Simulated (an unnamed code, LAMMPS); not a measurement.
**Electronic structure of glassy 85GeO2-15Li2O (mol %) (78 atoms)**

Aim: energy, forces, charges and density of states of glassy 85GeO2-15Li2O (mol %) (78 atoms) at a fixed geometry.

Method: Kohn-Sham DFT, PBE, PAW (set soft_2), plane waves, in the unnamed code.

## (1) The starting structure

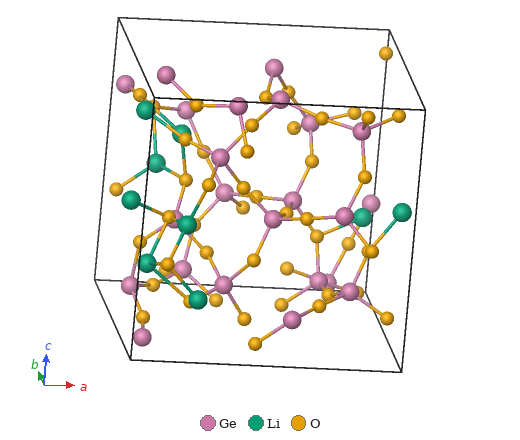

The starting structure, seen slightly off an axis (germanium pink, lithium teal, oxygen orange). Bonds to atoms that aren't drawn are left out. Some periodic images of atoms are drawn too.

The cell holds 78 atoms: 22 Ge, 8 Li and 48 O. Its edges and angles: a = 10.364 Å, b = 10.364 Å, c = 10.364 Å, α = 90.0°, β = 90.0°, γ = 90.0°. 78 atoms (22 Ge, 8 Li, 48 O) placed at random at 3.6 g/cm³, melted at 4000 K for 10 ps at fixed volume with the Morse and Coulomb pair potential with partial charges (Pedone, Malavasi, Menziani, Cormack and Segre, J. Phys. Chem. B 110, 11780 (2006)). Quenched from 4000 K to 300 K at 10 K/ps and fixed volume, held 10 ps at zero pressure.

Before any run, some limits are plain. The quench rate of 10 K/ps is many orders above laboratory rates, so the cell is likely richer in defects and strain than a real sample. The starting topology of bonds comes from the classical model, and needn't be the one that DFT or experiment would give. Only the Γ point is sampled, in a cell whose shortest periodic width is 10 Å.

## (2) The classical run that made the cell

A classical potential makes the cell, at a small fraction of what the same run would cost in DFT.

This step: classical MD, Morse and Coulomb pair potential with partial charges (Pedone, Malavasi, Menziani, Cormack and Segre, J. Phys. Chem. B 110, 11780 (2006)) (LAMMPS 22 Jul 2025 - Update 4).

File in.lmp:

```
# melt-quench of Ge22Li8O48
units metal
atom_style charge
boundary p p p
region box block 0 10.3772 0 10.3772 0 10.3772
create_box 3 box
mass 1 72.6300   # Ge
mass 2 6.9400   # Li
mass 3 15.9990   # O
create_atoms 1 random 22 619084 NULL overlap 1.5 maxtry 2000
create_atoms 2 random 8 619091 NULL overlap 1.5 maxtry 2000
create_atoms 3 random 48 619098 NULL overlap 1.5 maxtry 2000
pair_style hybrid/overlay pedone 5.5 coul/long 8.0
pair_coeff * * coul/long
pair_coeff 1 3 pedone 0.158118 2.294230 2.261313 5   # Ge-O
pair_coeff 2 3 pedone 0.001114 3.429506 2.681360 1   # Li-O
pair_coeff 3 3 pedone 0.042395 1.379316 3.618701 22   # O-O
set type 1 charge 2.4
set type 2 charge 0.6
set type 3 charge -1.2
kspace_style pppm 1.0e-4
neigh_modify delay 0 every 1 check yes
thermo_style custom step time temp pe press density
thermo_modify norm yes
timestep 0.002
thermo 100
min_style cg
minimize 1e-4 1e-4 200 2000
reset_timestep 0
velocity all create 4000 619085 mom yes dist gaussian
fix lim all nve/limit 0.05
fix lan all langevin 4000 4000 0.2 619086 zero yes
thermo 500
run 1000 post no
# [... 7 lines left out ...]
fix md all nvt temp 4000 300 0.2
run 185000 post no
unfix md
thermo 1666
fix md all npt temp 300 300 0.2 iso 0 0 2
run 5000 post no
unfix md
write_dump all custom glass.dump id type xs ys zs modify sort id
```

The run is started by

```
$ lmp -in in.lmp -log none -nocite
```

Numbers of over 12 decimals in the logs are rounded to 6 here.

Output:

```text
LAMMPS (22 Jul 2025 - Update 4)
Created orthogonal box = (0 0 0) to (10.3772 10.3772 10.3772)
Created 22 atoms
Created 8 atoms
Created 48 atoms
PPPM initialization ...
  G vector (1/distance) = 0.38690341
  grid = 12 12 12
  estimated relative force accuracy = 4.6469425e-05
   Step          Time           Temp          PotEng         Press         Density
         0   0              0             -1.3377061      557977.8       3.5980139
        71   0.142          0             -14.515052     -27678.735      3.5980139
Minimization stats:
  Stopping criterion = energy tolerance
  Energy initial, next-to-last, final =
     -1.33770607513462  -14.5137174923323  -14.5150521435534
  Force two-norm initial, final = 276.18174 2.2637545
  Iterations, force evaluations = 71 86
   Step          Time           Temp          PotEng         Press         Density
         0   0              4000          -14.515052      10374.702      3.5980139
       500   1              1890.47       -14.328005     -1245.9222      3.5980139
      1000   2              1989.0364     -14.350229      9586.9104      3.5980139
   Step          Time           Temp          PotEng         Press         Density
      1000   2              1989.0364     -14.350229      9586.9104      3.5980139
      1666   3.332          4438.0491     -13.954232      27145.866      3.5980139
      2499   4.998          3884.4742     -14.002445      25883.371      3.5980139
      3332   6.664          3568.52       -13.982502     -13708.88       3.5980139
      4165   8.33           4088.9514     -14.037442      19218.122      3.5980139
      4998   9.996          3825.3905     -14.016414     -9588.1421      3.5980139
      5831   11.662         3422.8875     -13.945952      12205.05       3.5980139
[... 1 line left out ...]
   Step          Time           Temp          PotEng         Press         Density
[... 12 lines left out ...]
   Step          Time           Temp          PotEng         Press         Density
[... 1 line left out ...]
    191590   383.18         285.75347     -14.619449     -5722.7025      3.5736384
    193256   386.512        304.32439     -14.621379      13223.177      3.6180236
    194922   389.844        268.40698     -14.624032     -19812.59       3.5260793
    196000   392            345.83765     -14.62724       7487.5404      3.6116926
```

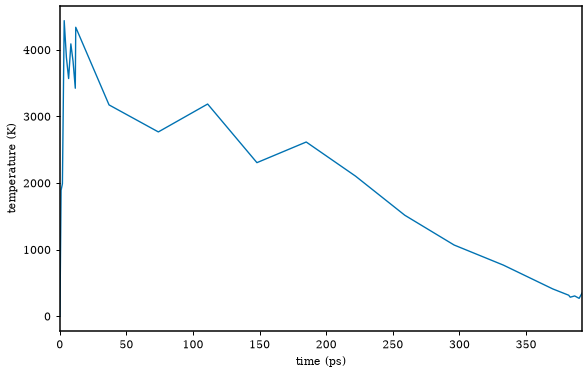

Temperature, plotted against time.

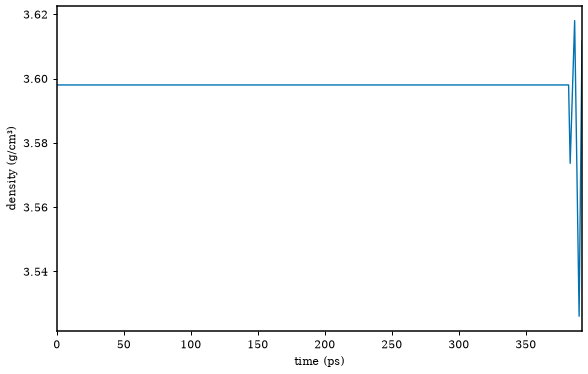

Density, plotted against time.

## (3) Plane-wave single point

The electrons are solved once, with the atoms held.

File input.yaml:

```yaml
crystal:
  lattice:
    - [10.36408, 0.0, 0.0]
    - [0.0, 10.36408, 0.0]
    - [0.0, 0.0, 10.36408]
  atoms:
    - { symbol: Ge, position: [0.98795, 0.98284, 0.34205] }
    - { symbol: Ge, position: [0.64539, 0.64199, 0.44172] }
    - { symbol: Ge, position: [0.27933, 0.99261, 0.66214] }
    - { symbol: Ge, position: [0.32802, 0.10093, 0.95235] }
    - { symbol: Ge, position: [0.58936, 0.05615, 0.16336] }
    - { symbol: Ge, position: [0.29177, 0.82302, 0.10745] }
    - { symbol: Ge, position: [0.31062, 0.30202, 0.69423] }
    - { symbol: Ge, position: [0.53008, 0.33508, 0.45959] }
    - { symbol: Ge, position: [0.5267, 0.38947, 0.89888] }
    - { symbol: Ge, position: [0.3744, 0.36182, 0.1931] }
    - { symbol: Ge, position: [0.54084, 0.6952, 0.92646] }
    - { symbol: Ge, position: [0.81018, 0.22998, 0.83948] }
    - { symbol: Ge, position: [0.08261, 0.296, 5.0e-05] }
    - { symbol: Ge, position: [0.75507, 0.10582, 0.5508] }
    - { symbol: Ge, position: [0.82863, 0.28354, 0.21212] }
    - { symbol: Ge, position: [0.85215, 0.97031, 0.03724] }
    - { symbol: Ge, position: [0.02104, 0.83038, 0.79902] }
    - { symbol: Ge, position: [0.75991, 0.59829, 0.15363] }
    - { symbol: Ge, position: [0.43034, 0.88292, 0.3877] }
    - { symbol: Ge, position: [0.71385, 0.82851, 0.68363] }
    - { symbol: Ge, position: [0.1987, 0.52545, 0.38497] }
    - { symbol: Ge, position: [0.0689, 0.59854, 0.10423] }
    - { symbol: Li, position: [0.2437, 0.10254, 0.20941] }
    - { symbol: Li, position: [0.19584, 0.2042, 0.46196] }
    - { symbol: Li, position: [0.91425, 0.68757, 0.37611] }
    - { symbol: Li, position: [0.07075, 0.26959, 0.28964] }
    - { symbol: Li, position: [0.155, 0.79664, 0.51407] }
    - { symbol: Li, position: [0.9979, 0.30959, 0.51489] }
    - { symbol: Li, position: [0.20964, 0.60994, 0.68552] }
    - { symbol: Li, position: [0.0498, 0.48597, 0.80639] }
    - { symbol: O, position: [0.8078, 0.09522, 0.93338] }
    - { symbol: O, position: [0.14233, 0.89779, 0.69809] }
    - { symbol: O, position: [0.17218, 0.71975, 0.07469] }
    - { symbol: O, position: [0.95403, 0.30916, 0.88146] }
    - { symbol: O, position: [0.87552, 0.84845, 0.72407] }
    - { symbol: O, position: [0.46652, 0.39058, 0.05868] }
    - { symbol: O, position: [0.67774, 0.97319, 0.61895] }
    - { symbol: O, position: [0.61486, 0.78375, 0.81026] }
    - { symbol: O, position: [0.18875, 0.19376, 0.92104] }
    - { symbol: O, position: [0.24385, 0.63352, 0.50373] }
    - { symbol: O, position: [0.91895, 0.98299, 0.186] }
    - { symbol: O, position: [0.41397, 0.29221, 0.82528] }
    - { symbol: O, position: [0.32412, 0.8518, 0.27028] }
    - { symbol: O, position: [0.52063, 0.99433, 0.30146] }
    - { symbol: O, position: [0.67427, 0.32246, 0.85442] }
    - { symbol: O, position: [0.02426, 0.83906, 0.39544] }
    - { symbol: O, position: [0.41241, 0.34543, 0.5704] }
    - { symbol: O, position: [0.25561, 0.98534, 0.05139] }
    - { symbol: O, position: [0.9802, 0.90499, 0.93876] }
    - { symbol: O, position: [0.3614, 0.01156, 0.8081] }
    - { symbol: O, position: [0.24363, 0.2753, 0.15035] }
    - { symbol: O, position: [0.3493, 0.93912, 0.52345] }
    - { symbol: O, position: [0.70323, 0.17505, 0.18485] }
    - { symbol: O, position: [0.19287, 0.4097, 0.72494] }
    - { symbol: O, position: [0.85812, 0.0436, 0.44027] }
    - { symbol: O, position: [0.46643, 0.29438, 0.31186] }
    - { symbol: O, position: [0.69304, 0.93438, 0.09563] }
    - { symbol: O, position: [0.41765, 0.77411, 0.01084] }
    - { symbol: O, position: [0.74613, 0.64772, 0.30843] }
    - { symbol: O, position: [0.11775, 0.08426, 0.34472] }
    - { symbol: O, position: [0.60082, 0.48323, 0.43924] }
    - { symbol: O, position: [0.3234, 0.49921, 0.27224] }
    - { symbol: O, position: [0.88708, 0.30549, 0.36223] }
    - { symbol: O, position: [0.77425, 0.43481, 0.15085] }
    - { symbol: O, position: [0.63855, 0.64496, 0.04335] }
    - { symbol: O, position: [0.52844, 0.75703, 0.41593] }
    - { symbol: O, position: [0.08691, 0.57498, 0.27859] }
    - { symbol: O, position: [0.49821, 0.55208, 0.85544] }
    - { symbol: O, position: [0.71242, 0.70441, 0.57599] }
    - { symbol: O, position: [0.25409, 0.15538, 0.63128] }
    - { symbol: O, position: [0.91219, 0.6402, 0.10344] }
    - { symbol: O, position: [0.10491, 0.46082, 0.02723] }
    - { symbol: O, position: [0.82934, 0.18514, 0.67964] }
    - { symbol: O, position: [0.63532, 0.21493, 0.50241] }
    - { symbol: O, position: [0.96882, 0.25145, 0.12733] }
    - { symbol: O, position: [0.15323, 0.37728, 0.43662] }
    - { symbol: O, position: [0.05327, 0.67366, 0.80733] }
    - { symbol: O, position: [0.46891, 0.10352, 0.05217] }
kpoints:
  mp_grid: { grid: [1, 1, 1] }
hamiltonian:
  xc: pbe
scf:
  occupations: { method: fixed }
output:
  forces: true
  stress: true
  populations: true
  dos:
    method: { smearing: { sigma: 0.1 } }
    de: 0.1
    projected: { site_lists: { Ge: [Ge], Li: [Li], O: [O] } }
  eigenvalues: true
  write_density: true
  write_potential: true
  volumetric_format: npy
```

The run is started by

```
$ dft run input.yaml --threads 8 --pin off --max-ram 15872MiB --backend cpu --events-out ev --progress --plain --runs-dir out
```

Output:

```text
Engine: dft, aarch64-unknown-linux-gnu
Pseudopotentials: kind: paw
Pseudopotential: Ge, paw, valence charge 14, recommended cutoff 420 eV (normal), Ge.paw
Pseudopotential: Li, paw, valence charge 3, recommended cutoff 420 eV (normal), Li.paw
Pseudopotential: O, paw, valence charge 6, recommended cutoff 420 eV (normal), O.paw
[... 5 lines on functional and potentials left out ...]
Crystal: 78 atoms, lattice volume = 1113.249 Å³
Basis set: ecut = 420 eV, 21823 PW (Γ), exchange–correlation on 144×144×144 points (8 copies of the dense FFT grid, shifted against one another)
Bands: 388, of which v1, the nominal top of the filled ones, is band 310 counted from 1 (309 counted from 0)
Symmetry: 1 space group operations
Space group: P1 (ITA 1), of the structure as read, at distance tolerance 1.0e-4 Å
k-points: 1
[... 7 lines on functional and potentials left out ...]
Initial density: superposition of atomic densities (neutral atoms: chi_scale 0, normalization atom), corrected by the library's trained network
Initial wavefunctions: pseudopotential atomic-orbital guess
Functional: x = pbe(κ = 0.804, μ = 0.219515), c = pbe(β = 0.066725)
SCF iter   1: F=—  HF=-123361.025103 eV  |F-HF|=—  |Δ(HF+E_count)|=         —  Δρ=2.69e-3  dr2=9.84e-2  ethr=1.77e-3  ⟨swp⟩=5.0  Hψ=1388  notcnv=0  defer=76
preconditioner: auto → Resta (q_TF=auto, 2.475 Å⁻¹)  ε∞=2.7  [insulator: Δε(μ)=1.595 eV  Ē_g=20.870 eV  n_scr=256 (ndim 8)  ℏωp=27.4 eV  f_vac=0.234  ε∞_Penn≈2.7]
SCF iter   2: F=—  HF=-123361.016727 eV  |F-HF|=—  |Δ(HF+E_count)|=   8.38e-3  Δρ=1.47e-3  dr2=2.00e-2  ethr=1.59e-5  ⟨swp⟩=2.0  Hψ=491  notcnv=0  defer=76
SCF iter   3: F=—  HF=-123361.017607 eV  |F-HF|=—  |Δ(HF+E_count)|=   8.80e-4  Δρ=6.62e-4  dr2=5.93e-3  ethr=3.23e-6  ⟨swp⟩=2.0  Hψ=505  notcnv=0  defer=76
SCF iter   4: F=—  HF=-123361.017318 eV  |F-HF|=—  |Δ(HF+E_count)|=   2.88e-4  Δρ=1.89e-4  dr2=4.52e-4  ethr=9.56e-7  ⟨swp⟩=2.0  Hψ=471  notcnv=0  defer=76
SCF iter   5: F=—  HF=-123361.017389 eV  |F-HF|=—  |Δ(HF+E_count)|=   7.09e-5  Δρ=1.30e-4  dr2=1.65e-4  ethr=7.29e-8  ⟨swp⟩=2.0  Hψ=473  notcnv=0  defer=72
SCF iter   6: F=—  HF=-123361.017372 eV  |F-HF|=—  |Δ(HF+E_count)|=   1.70e-5  Δρ=2.86e-5  dr2=8.09e-6  ethr=2.66e-8  ⟨swp⟩=2.0  Hψ=473  notcnv=0  defer=69
SCF iter   7: F=—  HF=-123361.018812 eV  |F-HF|=—  |Δ(HF+E_count)|=   1.44e-3  Δρ=1.62e-5  dr2=2.44e-6  ethr=1.30e-9  ⟨swp⟩=2.0  Hψ=698  notcnv=0  defer=69
SCF iter   8: F=—  HF=-123361.018813 eV  |F-HF|=—  |Δ(HF+E_count)|=   5.70e-7  Δρ=4.76e-6  dr2=2.30e-7  ethr=3.94e-10  ⟨swp⟩=2.0  Hψ=576  notcnv=0  defer=69
SCF iter   9: F=-123361.018813 eV  HF=-123361.018813 eV  |F-HF|=6.53e-9  |Δ(HF+E_count)|=   1.61e-7  Δρ=2.08e-6  dr2=4.79e-8  ethr=1.61e-11  ⟨swp⟩=16.0  Hψ=2900  notcnv=0
SCF 1 converged in 9 iterations: F = -123361.018813 eV  dr2 = 4.79e-8
  greatest PAW one-centre occupation: 1.000 electrons in one spin orbital (limit 2), on the Li atom at site 23 (counted from 0), in its partial waves of l = 0
WARN: The input density's exchange-correlation potential varies sharply where the density is thin. Do not read a vacuum level from v_tot or v_xc, or from such a field of the output density. On a cell that repeats whose density bears no net charge and no dipole along the vacuum's axis use v_es (v_loc + v_h of the components); [...]
SCF converged after 9 iterations
Free energy (F): -123361.018813 eV
Harris-Foulkes:  -123361.018813 eV  (|F-HF|=6.53e-9)
Internal energy: -123361.018813 eV  (E = F + TS)
E sigma→0 (E₀):  -123361.018813 eV
Fermi energy:    3.986982 eV
--- Per-component energies (eV) ---
  E_band       = -6433.188789
  E_kinetic    = 11092.778454
  E_local      = -94611.053524  (includes V_loc(G=0)·N_el)
  E_nonlocal   = 11445.617606
  E_hartree    = 40318.167815
  E_xc         = -5255.300507
  E_vxc        = -6012.472427  (∫ρ·V_xc dr)
  E_paw        = -52378.095181  (= ΣΔE_a)
  E_vpaw       = -8984.521459  (= ΣTr[D̂ρ^β])
  E_aug_tail   = 0.128324  (compensation charges beyond the density's cutoff)
  E_ewald      = -33973.261800
  E_smearing   = -0.000000  (= −TS)
  E_closure    = 0.000000  (closes the sum)
  Σ components = -123361.018813   (vs F -123361.018813, Δ=0.00e0)
--- Forces (eV/Å), atoms counted from 1 ---
  atom   1  Ge    -1.05601670     1.84270902    -0.60571772
  atom   2  Ge    -2.20875494    -0.39408069    -0.50509481
  atom   3  Ge    -0.52680107     0.72449355     2.46129160
  atom   4  Ge     1.06625316    -0.73955106    -0.14984640
  atom   5  Ge     1.03996628    -0.51196053    -1.35837403
  atom   6  Ge     1.04853258     2.05546350    -0.37028160
  atom   7  Ge    -0.90232909     1.41060559    -0.06835438
  atom   8  Ge     0.52688209    -0.52551562    -0.50290089
  atom   9  Ge    -0.29305681     0.80751164     1.85668751
  atom  10  Ge    -0.27304479     1.71295350    -0.10872341
  atom  11  Ge    -1.28258418     0.86467577     0.49551877
  atom  12  Ge     1.31801064    -0.52144314     0.50267418
  atom  13  Ge    -1.50157592    -0.34347537     1.94159389
  atom  14  Ge    -0.44738624     0.58315649    -0.28311718
[...]
atom  77  O      1.41856946    -2.81412247    -0.27924548
  atom  78  O      0.30984191     0.92011277    -0.38214914
  max |Σ_I F_I| component: 5.62e-5 eV/Å
--- Stress (GPa, compression-positive) ---
        6.485937       0.941311       2.017104
        0.941313       7.897055      -0.907010
        2.017102      -0.907010       6.152227
  P = ⅓ Tr σ = 6.8451 GPa (68.451 kbar)
--- Band table (eV) ---
  k-point 0: bands = ["-40.5010", "-40.4379", "-39.7698", "-39.7601", [... 372 levels ...], "13.2622", "13.3272", "13.3674", "13.3991", "13.5595", "13.5973", "13.6102", "13.6170", "13.6985", "13.7299", "13.7829", "13.8406"]
--- Löwdin populations: 78 sites ---
  site symbol       q [e]
     0     Ge     12.4611
     1     Ge     12.3300
     2     Ge     12.3855
[...]
77      O      6.7588
  spilling = 0.005480 (of n_electrons = 620.000000)
```

Run time: 8.7 s. Hardware: 8 threads of Arm Neoverse V2, shared host; peak memory 1.5 GiB.

The program notes that the exchange-correlation potential is rough where the density is thin.

Numbers from this run:

```
free energy                                      : -123361.0188 eV
free energy per atom                             : -1581.5515 eV/atom
SCF cycles                                       : 9
pressure                                         : 6.845 GPa
r.m.s. force component                           : 1.172 eV/Å
longest force                                    : 4.455 eV/Å
Fermi energy                                     : 3.987 eV
gap (highest filled to lowest empty level) : 1.444 eV
spilling of the projection                       : 0.00548
```

Neighbours are counted within 2.08 Å (O-Ge), 2.58 Å (O-Li).

Length of the force by element and coordination:

| element | coordination | atoms | mean length of the force (eV/Å) | spread | least | most |
| --- | --- | --- | --- | --- | --- | --- |
| Ge | all | 22 | 1.90 | 0.781 | 0.677 | 3.64 |
| Li | all | 8 | 0.661 | 0.302 | 0.295 | 1.31 |
| Li | 2 | 1 | 0.888 | 0 | 0.888 | 0.888 |
| Li | 3 | 4 | 0.785 | 0.303 | 0.593 | 1.31 |
| Li | 4 | 2 | 0.482 | 0.165 | 0.317 | 0.647 |
| Li | 5 | 1 | 0.295 | 0 | 0.295 | 0.295 |
| O | all | 48 | 1.94 | 0.944 | 0.312 | 4.46 |
| O | 2 | 31 | 1.68 | 0.851 | 0.312 | 4.34 |
| O | 3 | 15 | 2.37 | 0.957 | 0.860 | 4.46 |
| O | 4 | 2 | 2.78 | 0.442 | 2.34 | 3.23 |

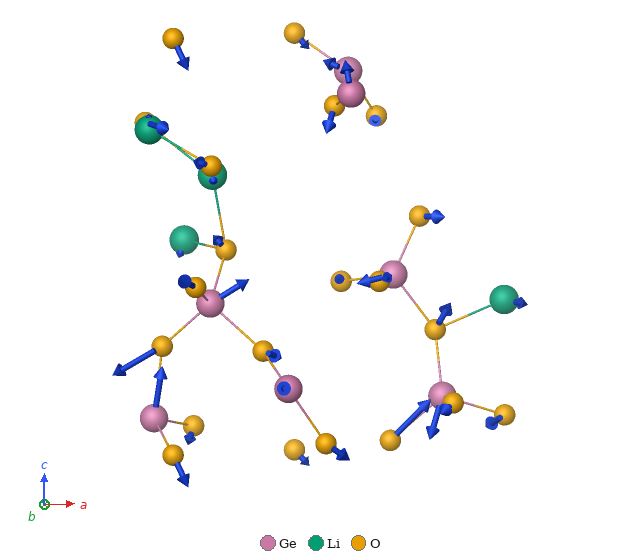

Forces as arrows; the longest in the cell is 4.46 eV/Å. Drawn is a stretch of 9 Å of the 10 Å that the cell measures along a and a slice 5 Å thick, seen along the normal of the ac plane. Bonds to atoms that aren't drawn are left out.

Löwdin charges by element and coordination (they lack the spilled electrons, 0.044 e an atom on average):

| element | coordination | atoms | mean charge (e) | spread | least | most |
| --- | --- | --- | --- | --- | --- | --- |
| Ge | all | 22 | 1.62 | 0.0452 | 1.53 | 1.68 |
| Li | all | 8 | 0.798 | 0.015 | 0.770 | 0.821 |
| Li | 2 | 1 | 0.816 | 0 | 0.816 | 0.816 |
| Li | 3 | 4 | 0.802 | 0.012 | 0.791 | 0.821 |
| Li | 4 | 2 | 0.796 | 0.0052 | 0.791 | 0.802 |
| Li | 5 | 1 | 0.770 | 0 | 0.770 | 0.770 |
| O | all | 48 | -0.803 | 0.0768 | -1.03 | -0.696 |
| O | 2 | 31 | -0.764 | 0.0191 | -0.802 | -0.696 |
| O | 3 | 15 | -0.856 | 0.0767 | -0.975 | -0.759 |
| O | 4 | 2 | -1.02 | 0.0089 | -1.03 | -1.01 |

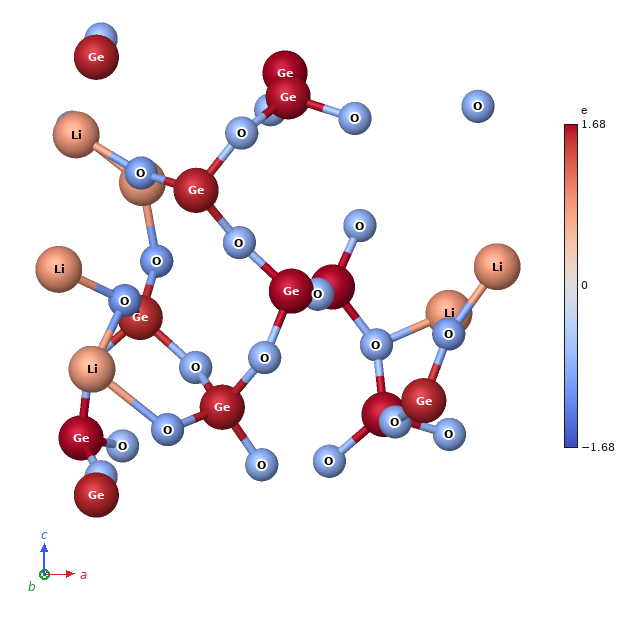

Atoms coloured by Löwdin charge. Drawn is a slice 5 Å thick, seen along the normal of the ac plane. Bonds to atoms that aren't drawn are left out.

(Continued in part 2 of 2.)

[Logs are printed without paths, hosts, clocks, repeated set-up lines and the standing remarks that a program may print on its own settings, such as how far it seeks lower states.]

[Hosts, paths, dates, database ids (printed as entryN), source tags and the programs' standing remarks are cut or masked in the printed files.]
